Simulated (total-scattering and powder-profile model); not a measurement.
# G(r) of FeCl₃ with X-rays and with neutrons

FeCl₃ in the trigonal space group P312, with a = 6.100 Å and c = 17.938 Å (computed by DFT). Both functions were computed from this structure, cut at Q = 20 Å⁻¹.

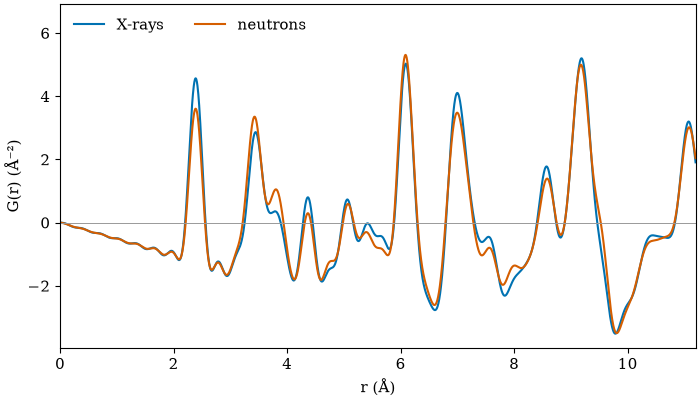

Every pair of atoms contributes at the same distance to both curves, but not with the same weight, since it counts by the product of what both atoms scatter. Fe–Fe pairs, nearest at 3.52 Å, have a weight of 1.82 with X-rays and 0.98 with neutrons (1 would be a pair of average scatterers). X-rays weigh atoms by their electrons (Fe 26 and Cl 17), neutrons by nuclear scattering lengths (Fe 9.4 fm and Cl 9.6 fm). The run says nothing on whether this crystal structure is the stable one.
